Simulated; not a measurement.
# Run report: Si₁₆C₁₇ (charge −2), geometry relaxation (part 1 of 3)

Si₁₆C₁₇ (defect cell, 33 atoms in the cell, total charge −2), computed with DFT PBE, scalar-relativistic, plane waves, PAW, no spin polarisation.

The structure derives from a Materials Project entry.

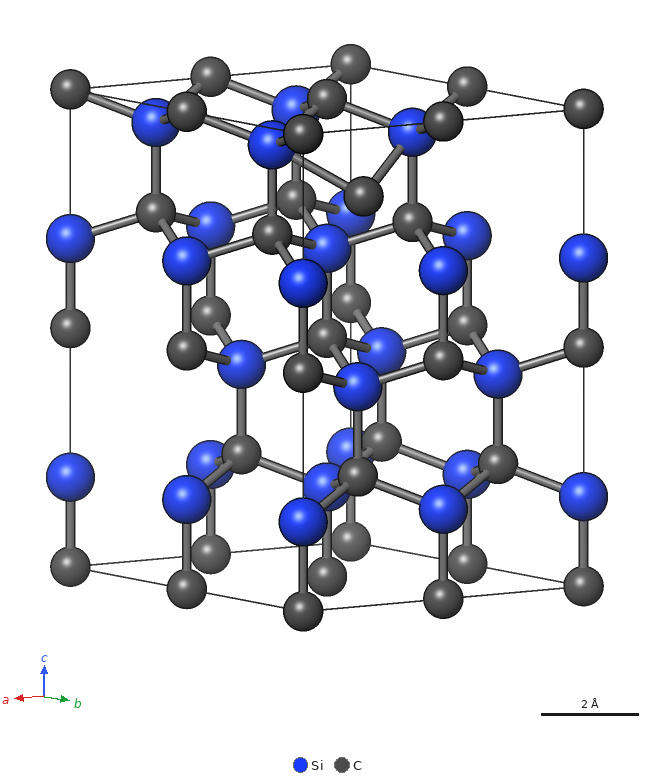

Figure 1. The structure as given in the input (ball-and-stick view of the cell of the calculation, seen at an oblique angle).

Input:
```yaml
crystal:
  lattice:
    - [-3.0941201803, -5.3591733569, 0.0]
    - [6.1882403605, -1.0e-10, 0.0]
    - [0.0, 0.0, 10.1293392031]
  atoms:
    - { symbol: Si, position: [0.3333333333, 0.1666666667, 0.9378441878] }
    - { symbol: Si, position: [0.3333333333, 0.6666666667, 0.9378441878] }
    - { symbol: Si, position: [0.8333333333, 0.1666666667, 0.9378441878] }
    - { symbol: Si, position: [0.8333333333, 0.6666666667, 0.9378441878] }
    - { symbol: Si, position: [0.1666666667, 0.8333333333, 0.4378441878] }
    - { symbol: Si, position: [0.1666666667, 0.3333333333, 0.4378441878] }
    - { symbol: Si, position: [0.6666666667, 0.8333333333, 0.4378441878] }
    - { symbol: Si, position: [0.6666666667, 0.3333333333, 0.4378441878] }
    - { symbol: Si, position: [0.5, 0.0, 0.6878995565] }
    - { symbol: Si, position: [0.5, 0.5, 0.6878995565] }
    - { symbol: Si, position: [1.0, 0.0, 0.6878995565] }
    - { symbol: Si, position: [1.0, 0.5, 0.6878995565] }
    - { symbol: Si, position: [0.5, 0.0, 0.1878995565] }
    - { symbol: Si, position: [0.5, 0.5, 0.1878995565] }
    - { symbol: Si, position: [1.0, 0.0, 0.1878995565] }
    - { symbol: Si, position: [1.0, 0.5, 0.1878995565] }
    - { symbol: C, position: [0.3333333333, 0.1666666667, 0.7498074459] }
    - { symbol: C, position: [0.3333333333, 0.6666666667, 0.7498074459] }
    - { symbol: C, position: [0.8333333333, 0.1666666667, 0.7498074459] }
    - { symbol: C, position: [0.8333333333, 0.6666666667, 0.7498074459] }
    - { symbol: C, position: [0.1666666667, 0.8333333333, 0.2498074459] }
    - { symbol: C, position: [0.1666666667, 0.3333333333, 0.2498074459] }
    - { symbol: C, position: [0.6666666667, 0.8333333333, 0.2498074459] }
    - { symbol: C, position: [0.6666666667, 0.3333333333, 0.2498074459] }
    - { symbol: C, position: [0.0, 0.0, 0.5004478098] }
    - { symbol: C, position: [0.0, 0.5, 0.5004478098] }
    - { symbol: C, position: [0.5, 0.0, 0.5004478098] }
    - { symbol: C, position: [0.5, 0.5, 0.5004478098] }
    - { symbol: C, position: [0.0, 0.0, 0.0004478098] }
    - { symbol: C, position: [0.0, 0.5, 0.0004478098] }
    - { symbol: C, position: [0.5, 0.0, 0.0004478098] }
    - { symbol: C, position: [0.5, 0.5, 0.0004478098] }
    - { symbol: C, position: [0.660745366, 0.850593017, 0.8380195899] }
total_charge: -2
basis:
  ecutwfc: 420
  xc_grid: 2
kpoints:
  mp_grid: { grid: [2, 2, 2], shift: [0.0, 0.0, 0.0] }
hamiltonian:
  xc: pbe
scf:
  occupations: { method: gaussian, width: 0.02 }
output:
  forces: true
  stress: false
  eigenvalues: true
  write_density: true
  write_potential: true
  elf: true
  volumetric_format: npy
relax:
  adjacent_minimum: "off"
  f_tol: 0.02
  max_steps: 60
```

Launched with:
```bash
dft run input.yaml --threads 4 --pin off --max-ram 10240MiB --backend cpu --events-out ev --progress --plain --runs-dir out
```

Output:
```
Engine: dft, x86_64-unknown-linux-gnu
Pseudopotentials: kind: paw
Pseudopotential: Si, paw, valence charge 4, recommended cutoff 420 eV (normal), Si.paw
Pseudopotential: C, paw, valence charge 4, recommended cutoff 420 eV (normal), C.paw
Functional definition: PBE
  parameter kappa = 0.804
  parameter beta = 0.06672455060314922
  exchange = pbe_x(kappa = kappa, mu = beta*pi^2/3)
  correlation = pbe_c(beta = beta)
Crystal: 33 atoms, lattice volume = 335.928 Å³
Basis set: ecut = 420 eV, 6603 PW (Γ), exchange–correlation on 90×90×144 points (8 copies of the dense FFT grid, shifted against one another)
Bands: 100, of which v1, the nominal top of the filled ones, is band 67 counted from 1 (66 counted from 0)
Symmetry: 1 space group operations
Space group: P1 (ITA 1), of the structure as read, at distance tolerance 7.0e-5 Å
k-points: 8
Non-local potential: Si, projectors of the file, l = 0: 2, l = 1: 2, l = 2: 2
Non-local potential: C, projectors of the file, l = 0: 2, l = 1: 2, l = 2: 1
PAW form: soft (Blöchl's): semilocal exchange-correlation on the pseudo side does not see the compensation charge
PAW one-centre angular grid: Si, 110 points (default); XC on 64 Gauss nodes
PAW one-centre angular grid: C, 110 points (default); XC on 64 Gauss nodes
Initial density: superposition of atomic densities (neutral atoms scaled as one to the charged cell's electrons: chi_scale 0, normalization atom), corrected by the library's trained network
Initial wavefunctions: pseudopotential atomic-orbital guess
Functional: x = pbe(κ = 0.804, μ = 0.2195149727645171), c = pbe(β = 0.06672455060314922)
SCF iter   1: F=—  HF=-14411.928837 eV  |F-HF|=—  |Δ(HF+E_count)|=         —  Δρ=1.67e-2  dr2=1.47e0  ethr=1.77e-3  ⟨swp⟩=6.0  Hψ=3686  notcnv=0  defer=108
preconditioner: auto → Resta (q_TF=auto, 2.341 Å⁻¹)  ε∞=5.0  [insulator: Δε(μ)=0.038 eV  Ē_g=11.742 eV  σ=0.020 eV  W_gap=0.82  n_scr=66 (ndim 8)  ℏωp=23.5 eV  f_vac=0.000  D(μ)=8.34/eV (n_scr^D=42)  ε∞_Penn≈5.0]
SCF iter   2: F=—  HF=-14411.649092 eV  |F-HF|=—  |Δ(HF+E_count)|=   2.80e-1  Δρ=7.67e-3  dr2=3.64e-1  ethr=1.09e-3  ⟨swp⟩=2.0  Hψ=953  notcnv=0  defer=166
SCF iter   3: F=—  HF=-14411.575819 eV  |F-HF|=—  |Δ(HF+E_count)|=   7.33e-2  Δρ=1.66e-3  dr2=1.58e-2  ethr=2.72e-4  ⟨swp⟩=2.9  Hψ=1077  notcnv=0  defer=210
SCF iter   4: F=—  HF=-14411.574047 eV  |F-HF|=—  |Δ(HF+E_count)|=   1.77e-3  Δρ=2.97e-4  dr2=3.03e-4  ethr=1.18e-5  ⟨swp⟩=2.1  Hψ=1346  notcnv=0  defer=210
SCF iter   5: F=—  HF=-14411.573963 eV  |F-HF|=—  |Δ(HF+E_count)|=   8.38e-5  Δρ=8.04e-5  dr2=2.54e-5  ethr=2.26e-7  ⟨swp⟩=2.0  Hψ=1072  notcnv=0  defer=210
SCF iter   6: F=-14411.573970 eV  HF=-14411.573970 eV  |F-HF|=1.20e-7  |Δ(HF+E_count)|=   6.76e-6  Δρ=1.55e-5  dr2=7.91e-7  ethr=7.46e-9  ⟨swp⟩=18.9  Hψ=7611  notcnv=0
SCF 1 converged in 6 iterations: F = -14411.573970 eV  dr2 = 7.91e-7
  Residual-converged pass: ⟨swp⟩=1.0  Hψ=832  notcnv=0  max |occ|·‖R‖ = 7.0e-9 eV (tolerance 1.0e-8 eV)  dr2=7.91e-7  dr2_onsite=1.42e-8  max |Δocc| = 7.4e-11
  greatest PAW one-centre occupation: 0.746 electrons in one spin orbital (limit 2), on the C atom at site 32 (counted from 0), in its partial waves of l = 0
relax step   1: F+E_penalty+E_count = -14411.57397024 eV  Δ(F+E_penalty+E_count) = +0.000e0 eV  max|allowed force component| = 1.443e0 eV/Å  Δτ_max = 0.0000 Å  (6 SCF iters, dr2 threshold 1.00e-5 eV, accepted)
Initial density: handed on by an earlier stage of this run
Initial wavefunctions: those handed on with the density
iter 1 solved again at ethr=1.52e-4 eV; its pass at ethr=3.10e-3 eV (dr2=2.04e-1 eV) is discarded
SCF iter   1: F=—  HF=-14412.046642 eV  |F-HF|=—  |Δ(HF+E_count)|=         —  Δρ=8.19e-3  dr2=2.04e-1  ethr=1.52e-4  ⟨swp⟩=1.9  Hψ=2593  notcnv=0  defer=206
preconditioner: auto → Kerker (q_TF=auto, 2.341 Å⁻¹)  [metal: Δε(μ)=0.014 eV  Ē_g=11.822 eV  σ=0.020 eV  W_gap=0.38  n_scr=66 (ndim 8)  ℏωp=23.5 eV  f_vac=0.000  D(μ)=12.57/eV (n_scr^D=98)]
SCF iter   2: F=—  HF=-14412.012308 eV  |F-HF|=—  |Δ(HF+E_count)|=   3.43e-2  Δρ=4.04e-3  dr2=5.43e-2  ethr=1.52e-4  ⟨swp⟩=2.0  Hψ=609  notcnv=0  defer=206
preconditioner: auto → Resta (q_TF=auto, 2.341 Å⁻¹)  ε∞=4.9  [insulator: Δε(μ)=0.048 eV  Ē_g=11.822 eV  σ=0.020 eV  W_gap=0.91  n_scr=66 (ndim 8)  ℏωp=23.5 eV  f_vac=0.000  D(μ)=3.31/eV (n_scr^D=22)  ε∞_Penn≈4.9]
SCF iter   3: F=—  HF=-14411.998639 eV  |F-HF|=—  |Δ(HF+E_count)|=   1.37e-2  Δρ=9.61e-4  dr2=6.45e-3  ethr=4.05e-5  ⟨swp⟩=2.8  Hψ=1002  notcnv=0  defer=211
SCF iter   4: F=—  HF=-14411.997933 eV  |F-HF|=—  |Δ(HF+E_count)|=   7.07e-4  Δρ=2.83e-4  dr2=4.65e-4  ethr=4.81e-6  ⟨swp⟩=2.0  Hψ=690  notcnv=0  defer=211
iter 5 did not close the SCF: its close was put off for the readings that it lacked (scf_convergence_deferred on its scf_iter line)
SCF iter   5: F=-14411.997882 eV  HF=-14411.997886 eV  |F-HF|=3.89e-6  |Δ(HF+E_count)|=   4.71e-5  Δρ=4.43e-5  dr2=8.54e-6  ethr=3.47e-7  ⟨swp⟩=2.6  Hψ=1117  notcnv=0  defer=211
SCF iter   6: F=-14411.997886 eV  HF=-14411.997886 eV  |F-HF|=7.56e-9  |Δ(HF+E_count)|=   2.41e-8  Δρ=8.97e-6  dr2=2.70e-7  ethr=6.38e-9  ⟨swp⟩=16.8  Hψ=7153  notcnv=0
SCF 2 converged in 6 iterations: F = -14411.997886 eV  dr2 = 2.70e-7
[... from here on the iterations of each SCF are left out, up to the last one ...]
relax step   2: F+E_penalty+E_count = -14411.99788569 eV  Δ(F+E_penalty+E_count) = -4.239e-1 eV  max|allowed force component| = 1.040e0 eV/Å  Δτ_max = 0.0853 Å  (6 SCF iters, dr2 threshold 1.00e-4 eV, accepted)
preconditioner: auto → Resta (q_TF=auto, 2.341 Å⁻¹)  ε∞=4.9  [insulator: Δε(μ)=0.182 eV  Ē_g=11.826 eV  σ=0.020 eV  W_gap=1.00  n_scr=66 (ndim 8)  ℏωp=23.5 eV  f_vac=0.000  D(μ)=0.00/eV (n_scr^D=0)  ε∞_Penn≈4.9]
SCF 3 converged in 6 iterations: F = -14412.550448 eV  dr2 = 7.31e-6
relax step   3: F+E_penalty+E_count = -14412.55044806 eV  Δ(F+E_penalty+E_count) = -5.526e-1 eV  max|allowed force component| = 1.656e0 eV/Å  Δτ_max = 0.1950 Å  (6 SCF iters, dr2 threshold 6.76e-5 eV, accepted)
preconditioner: auto → Resta (q_TF=auto, 2.341 Å⁻¹)  ε∞=4.9  [insulator: Δε(μ)=0.245 eV  Ē_g=11.839 eV  σ=0.020 eV  W_gap=1.00  n_scr=66 (ndim 8)  ℏωp=23.5 eV  f_vac=0.000  D(μ)=0.00/eV (n_scr^D=0)  ε∞_Penn≈4.9]
SCF 4 converged in 5 iterations: F = -14412.847973 eV  dr2 = 9.18e-6
relax step   4: F+E_penalty+E_count = -14412.84797254 eV  Δ(F+E_penalty+E_count) = -2.975e-1 eV  max|allowed force component| = 1.343e0 eV/Å  Δτ_max = 0.0787 Å  (5 SCF iters, dr2 threshold 1.00e-4 eV, accepted)
preconditioner: auto → Kerker (q_TF=auto, 2.341 Å⁻¹)  [metal: Δε(μ)=0.016 eV  Ē_g=11.860 eV  σ=0.020 eV  W_gap=0.39  n_scr=66 (ndim 8)  ℏωp=23.5 eV  f_vac=0.000  D(μ)=27.25/eV (n_scr^D=312)]
preconditioner: auto → Resta (q_TF=auto, 2.341 Å⁻¹)  ε∞=4.9  [insulator: Δε(μ)=0.034 eV  Ē_g=11.860 eV  σ=0.020 eV  W_gap=0.77  n_scr=66 (ndim 8)  ℏωp=23.5 eV  f_vac=0.000  D(μ)=9.00/eV (n_scr^D=66)  ε∞_Penn≈4.9]
SCF 5 converged in 7 iterations: F = -14413.387390 eV  dr2 = 2.61e-5
relax step   5: F+E_penalty+E_count = -14413.38738969 eV  Δ(F+E_penalty+E_count) = -5.394e-1 eV  max|allowed force component| = 1.518e0 eV/Å  Δτ_max = 0.2000 Å  (7 SCF iters, dr2 threshold 1.00e-4 eV, accepted)
preconditioner: auto → Resta (q_TF=auto, 2.341 Å⁻¹)  ε∞=4.9  [insulator: Δε(μ)=0.040 eV  Ē_g=11.881 eV  σ=0.020 eV  W_gap=0.84  n_scr=66 (ndim 8)  ℏωp=23.5 eV  f_vac=0.000  D(μ)=5.80/eV (n_scr^D=34)  ε∞_Penn≈4.9]
SCF 6 converged in 8 iterations: F = -14413.997084 eV  dr2 = 4.33e-6
  Residual-converged pass: ⟨swp⟩=1.0  Hψ=832  notcnv=0  max |occ|·‖R‖ = 6.9e-9 eV (tolerance 1.0e-8 eV)  dr2=4.33e-6  dr2_onsite=4.36e-8  max |Δocc| = 5.0e-10
relax step   6: F+E_penalty+E_count = -14413.99708445 eV  Δ(F+E_penalty+E_count) = -6.097e-1 eV  max|allowed force component| = 1.545e0 eV/Å  Δτ_max = 0.1952 Å  (8 SCF iters, dr2 threshold 1.00e-4 eV, accepted)
preconditioner: auto → Resta (q_TF=auto, 2.341 Å⁻¹)  ε∞=4.9  [insulator: Δε(μ)=0.069 eV  Ē_g=11.881 eV  σ=0.020 eV  W_gap=0.99  n_scr=66 (ndim 8)  ℏωp=23.5 eV  f_vac=0.000  D(μ)=0.70/eV (n_scr^D=0)  ε∞_Penn≈4.9]
SCF 7 converged in 6 iterations: F = -14414.556186 eV  dr2 = 1.53e-6
relax step   7: F+E_penalty+E_count = -14414.55618619 eV  Δ(F+E_penalty+E_count) = -5.591e-1 eV  max|allowed force component| = 1.772e0 eV/Å  Δτ_max = 0.1953 Å  (6 SCF iters, dr2 threshold 1.00e-4 eV, accepted)
preconditioner: auto → Resta (q_TF=auto, 2.341 Å⁻¹)  ε∞=4.9  [insulator: Δε(μ)=0.060 eV  Ē_g=11.911 eV  σ=0.020 eV  W_gap=0.97  n_scr=66 (ndim 8)  ℏωp=23.5 eV  f_vac=0.000  D(μ)=1.52/eV (n_scr^D=2)  ε∞_Penn≈4.9]
SCF 8 converged in 6 iterations: F = -14414.926641 eV  dr2 = 5.12e-5
relax step   8: F+E_penalty+E_count = -14414.92664058 eV  Δ(F+E_penalty+E_count) = -3.705e-1 eV  max|allowed force component| = 6.080e-1 eV/Å  Δτ_max = 0.2000 Å  (6 SCF iters, dr2 threshold 1.00e-4 eV, accepted)
preconditioner: auto → Resta (q_TF=auto, 2.341 Å⁻¹)  ε∞=4.9  [insulator: Δε(μ)=0.020 eV  Ē_g=11.915 eV  σ=0.020 eV  W_gap=0.51  n_scr=66 (ndim 8)  ℏωp=23.5 eV  f_vac=0.000  D(μ)=11.66/eV (n_scr^D=98)  ε∞_Penn≈4.9]
preconditioner: auto → Kerker (q_TF=auto, 2.341 Å⁻¹)  [metal: Δε(μ)=0.010 eV  Ē_g=11.914 eV  σ=0.020 eV  W_gap=0.27  n_scr=66 (ndim 8)  ℏωp=23.5 eV  f_vac=0.000  D(μ)=13.35/eV (n_scr^D=110)]
SCF 9 converged in 7 iterations: F = -14415.025252 eV  dr2 = 1.38e-5
relax step   9: F+E_penalty+E_count = -14415.02525241 eV  Δ(F+E_penalty+E_count) = -9.861e-2 eV  max|allowed force component| = 2.485e-1 eV/Å  Δτ_max = 0.2000 Å  (7 SCF iters, dr2 threshold 4.35e-5 eV, accepted)
preconditioner: auto → Kerker (q_TF=auto, 2.341 Å⁻¹)  [metal: Δε(μ)=0.005 eV  Ē_g=11.916 eV  σ=0.020 eV  W_gap=0.13  n_scr=66 (ndim 8)  ℏωp=23.5 eV  f_vac=0.000  D(μ)=17.52/eV (n_scr^D=146)]
SCF 10 converged in 7 iterations: F = -14415.031890 eV  dr2 = 6.34e-6
relax step  10: F+E_penalty+E_count = -14415.03188958 eV  Δ(F+E_penalty+E_count) = -6.637e-3 eV  max|allowed force component| = 4.390e-1 eV/Å  Δτ_max = 0.0766 Å  (7 SCF iters, dr2 threshold 7.27e-6 eV, accepted)
preconditioner: auto → Resta (q_TF=auto, 2.341 Å⁻¹)  ε∞=4.9  [insulator: Δε(μ)=0.028 eV  Ē_g=11.904 eV  σ=0.020 eV  W_gap=0.68  n_scr=66 (ndim 8)  ℏωp=23.5 eV  f_vac=0.000  D(μ)=8.66/eV (n_scr^D=54)  ε∞_Penn≈4.9]
preconditioner: auto → Kerker (q_TF=auto, 2.341 Å⁻¹)  [metal: Δε(μ)=0.004 eV  Ē_g=11.906 eV  σ=0.020 eV  W_gap=0.12  n_scr=66 (ndim 8)  ℏωp=23.5 eV  f_vac=0.000  D(μ)=13.94/eV (n_scr^D=110)]
SCF 11 converged in 6 iterations: F = -14415.029586 eV  dr2 = 2.48e-5
  Residual-converged pass: ⟨swp⟩=1.0  Hψ=832  notcnv=0  max |occ|·‖R‖ = 7.0e-9 eV (tolerance 1.0e-8 eV)  dr2=2.48e-5  dr2_onsite=2.29e-8  max |Δocc| = 1.6e-10
relax step  11: F+E_penalty+E_count = -14415.02958640 eV  Δ(F+E_penalty+E_count) = +2.303e-3 eV  max|allowed force component| = 2.160e-1 eV/Å  Δτ_max = 0.1302 Å  (6 SCF iters, dr2 threshold 3.22e-5 eV, rejected (line search))
preconditioner: auto → Kerker (q_TF=auto, 2.341 Å⁻¹)  [metal: Δε(μ)=0.005 eV  Ē_g=11.911 eV  σ=0.020 eV  W_gap=0.13  n_scr=66 (ndim 8)  ℏωp=23.5 eV  f_vac=0.000  D(μ)=15.10/eV (n_scr^D=134)]
SCF 12 converged in 9 iterations: F = -14415.046415 eV  dr2 = 2.32e-8
relax step  12: F+E_penalty+E_count = -14415.04641488 eV  Δ(F+E_penalty+E_count) = -1.453e-2 eV  max|allowed force component| = 7.309e-2 eV/Å  Δτ_max = 0.0513 Å  (9 SCF iters, accepted)
preconditioner: auto → Resta (q_TF=auto, 2.341 Å⁻¹)  ε∞=4.9  [insulator: Δε(μ)=0.047 eV  Ē_g=11.907 eV  σ=0.020 eV  W_gap=0.90  n_scr=66 (ndim 8)  ℏωp=23.5 eV  f_vac=0.000  D(μ)=3.51/eV (n_scr^D=22)  ε∞_Penn≈4.9]
preconditioner: auto → Kerker (q_TF=auto, 2.341 Å⁻¹)  [metal: Δε(μ)=0.011 eV  Ē_g=11.908 eV  σ=0.020 eV  W_gap=0.31  n_scr=66 (ndim 8)  ℏωp=23.5 eV  f_vac=0.000  D(μ)=13.03/eV (n_scr^D=98)]
SCF 13 converged in 8 iterations: F = -14415.047422 eV  dr2 = 1.72e-8
relax step  13: F+E_penalty+E_count = -14415.04742195 eV  Δ(F+E_penalty+E_count) = -1.007e-3 eV  max|allowed force component| = 5.479e-2 eV/Å  Δτ_max = 0.0123 Å  (8 SCF iters, accepted)
preconditioner: auto → Resta (q_TF=auto, 2.341 Å⁻¹)  ε∞=4.9  [insulator: Δε(μ)=0.038 eV  Ē_g=11.908 eV  σ=0.020 eV  W_gap=0.82  n_scr=66 (ndim 8)  ℏωp=23.5 eV  f_vac=0.000  D(μ)=5.83/eV (n_scr^D=34)  ε∞_Penn≈4.9]
SCF 14 converged in 6 iterations: F = -14415.047955 eV  dr2 = 6.14e-9
relax step  14: F+E_penalty+E_count = -14415.04795480 eV  Δ(F+E_penalty+E_count) = -5.328e-4 eV  max|allowed force component| = 4.338e-2 eV/Å  Δτ_max = 0.0035 Å  (6 SCF iters, accepted)
preconditioner: auto → Resta (q_TF=auto, 2.341 Å⁻¹)  ε∞=4.9  [insulator: Δε(μ)=0.052 eV  Ē_g=11.908 eV  σ=0.020 eV  W_gap=0.94  n_scr=66 (ndim 8)  ℏωp=23.5 eV  f_vac=0.000  D(μ)=2.54/eV (n_scr^D=2)  ε∞_Penn≈4.9]
SCF 15 converged in 6 iterations: F = -14415.048220 eV  dr2 = 1.31e-8
relax step  15: F+E_penalty+E_count = -14415.04821955 eV  Δ(F+E_penalty+E_count) = -2.647e-4 eV  max|allowed force component| = 2.617e-2 eV/Å  Δτ_max = 0.0033 Å  (6 SCF iters, dr2 threshold 1.06e-6 eV, accepted)
preconditioner: auto → Resta (q_TF=auto, 2.341 Å⁻¹)  ε∞=4.9  [insulator: Δε(μ)=0.046 eV  Ē_g=11.910 eV  σ=0.020 eV  W_gap=0.90  n_scr=66 (ndim 8)  ℏωp=23.5 eV  f_vac=0.000  D(μ)=3.72/eV (n_scr^D=22)  ε∞_Penn≈4.9]
SCF 16 converged in 6 iterations: F = -14415.046436 eV  dr2 = 1.83e-8
  greatest PAW one-centre occupation: 0.694 electrons in one spin orbital (limit 2), on the C atom at site 32 (counted from 0), in its partial waves of l = 0
relax step  16: F+E_penalty+E_count = -14415.04643558 eV  Δ(F+E_penalty+E_count) = +1.784e-3 eV  max|allowed force component| = 1.964e-1 eV/Å  Δτ_max = 0.0248 Å  (6 SCF iters, rejected (line search))
```

Time and hardware: the PBE relaxation behind this (33 atoms in its input) needed 1.8 min on 4 threads of AMD EPYC 7R43 (Zen 3), with a peak memory of 1.2 GiB. The host was shared with other jobs. The program was a development build.
